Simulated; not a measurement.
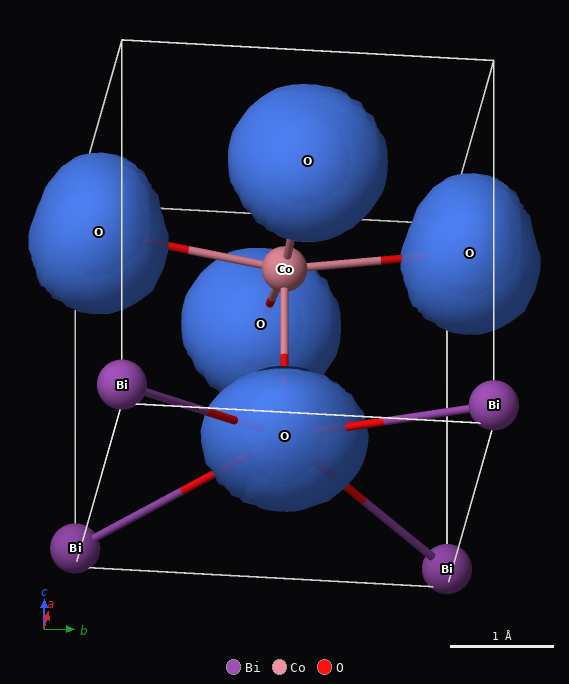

Figure. CoBiO₃. Isosurface of the electron localisation function at 0.75 (blue), seen at an oblique angle. Only the valence region is drawn (cores and ρ < 0.01 e/Å³ removed). Sticks mark near contacts.

Space group P4mm; a structure from a database of computed crystals, not necessarily the ambient phase; not relaxed (largest force 0.8 eV/Å); computed pressure about 16 GPa in this cell; the program warned that a starting moment wasn't kept; spin-polarised, but the moments vanished.

These are results of an electronic-structure code, Kohn-Sham DFT of a periodic cell, PBE, built-in PAW, not measurements.

```
Bi Co O
1.0
     3.67411    0.00000    0.00000
     0.00000    3.67411    0.00000
     0.00000    0.00000    3.96649
Bi Co O
1 1 3
Direct
  0.00000 0.00000 0.05096
  0.50000 0.50000 0.62281
  0.00000 0.50000 0.69608
  0.50000 0.50000 0.16257
  0.50000 0.00000 0.69608
```

Identify the bonds, lone pairs and shells in this picture.

Answer. The ELF exceeds this value in three regions wrapped around O (the valence shell of each), counted in one cell of 5 atoms. Regions shared between cells count once. Along the contacts the grid gives the following. Co–O (1.83 Å): the ELF peaks at about 0.80 in the valence shell of O, 0.6 Å from its nucleus, and is about 0.25 at the midpoint (no localised pair shows between them). Bi–O (2.31 Å): the ELF peaks at about 0.85 in the valence shell of O, 0.6 Å from its nucleus, and drops to about 0.20 between the two atoms; no localised pair shows between them.

Metal or insulator at this level of theory?

Answer. It is metallic or semimetallic at this level of theory: no gap opens; semilocal functionals without U, or without the true magnetic order, often close the gap of such compounds.

Cost: the PBE single point behind this (5 atoms in its input) took 15 s of wall time on 2 threads of Arm Neoverse V2, with a peak memory of 0.44 GiB. The command was `dft run input.yaml --threads 2 --pin off --max-ram 5120MiB --backend cpu --events-out ev --progress --plain --runs-dir out`. The host was shared, so the time is rough. The program was a development build.
